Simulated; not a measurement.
# CoSi4W2: the cost of one run

Method: DFT PBEsol, scalar-relativistic, plane waves, PAW.

4 further runs of the same task are left out: 4 set aside as unsound or not needed.

### 1 Starting point

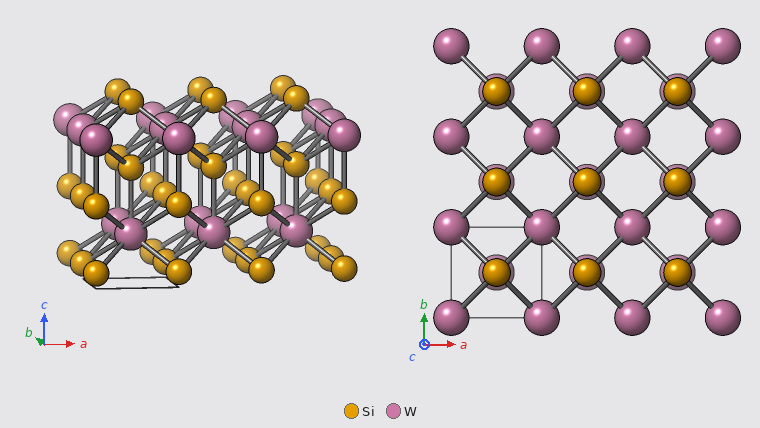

Start, viewed from the side (left, normal up) and from above (right); silicon amber, tungsten pink; 3×3 surface cells (two deep in side views), with atoms on the cell's edges repeated; the outline under the slab is one cell, and the vacuum is left out.

Structure file:

```
CELL_PARAMETERS angstrom
3.20250 0.00000 0.00000
0.00000 3.20250 0.00000
0.00000 0.00000 23.49489
ATOMIC_POSITIONS crystal
Si 0.00000 0.00000 0.36178
W 0.50000 0.50000 0.41684
Si 0.00000 0.00000 0.47189
Si 0.50000 0.50000 0.52567
W 0.00000 0.00000 0.58039
Si 0.50000 0.50000 0.63389
```

Planes are indexed in the bulk's conventional cell (I4/mmm (No. 139)), a = 3.202 Å, b = 3.202 Å, c = 7.816 Å, α = 90.00°, β = 90.00°, γ = 90.00°.

This (001) slab, 6.5 Å thick as cut, with 17 Å of vacuum; its outer planes are Si (top) and Si (bottom), was relaxed beforehand with its lower half held: -22998.2505 eV, work function 4.56 eV (top face), 4.62 eV (bottom face).

### 2 Height changed by +0.30 Å

The adatom is now moved up and down over its best place, with everything held.

A dipole layer in the vacuum cancels the field that periodic copies would set up if the slab's two faces differ.

Contents of input.yaml:

```yaml
crystal:
  lattice:
    - [3.2024995627, 0.0, 0.0]
    - [0.0, 3.2024995627, 0.0]
    - [0.0, 0.0, 25.4948902235]
  atoms:
    - { symbol: Si, position: [0.0, 0.0, 0.3334001412] }
    - { symbol: W, position: [0.5, 0.5, 0.3841362679] }
    - { symbol: Si, position: [0.0, 0.0, 0.4348723945] }
    - { symbol: Si, position: [0.5, 0.5, 0.4844341096] }
    - { symbol: W, position: [0.0, 0.0, 0.534859118] }
    - { symbol: Si, position: [0.5, 0.5, 0.5841633353] }
    - { symbol: Co, position: [0.5, 1.0, 0.6495009829], spin: 3.0 }
basis:
  ecutwfc: 420
kpoints:
  mp_grid: { grid: [9, 9, 1] }
hamiltonian:
  xc: pbesol
scf:
  occupations: { method: gaussian, width: 0.1 }
output:
  forces: true
  stress: true
  eigenvalues: true
  populations: true
magnetization:
  spin_polarized: true
efield:
  axis: 3
  dipole_correction: true
  ramp_width: 0.04
```

Run with:

```bash
> dft run input.yaml --threads 1 --pin off --max-ram 2560MiB --backend cpu --events-out ev --progress --plain --runs-dir out
```

**Question.** How long does this run take on 1 thread of AMD EPYC 7R43 (Zen 3), shared host, and how much memory does it need?

About 1.7 min, with a peak of 0.77 GiB.
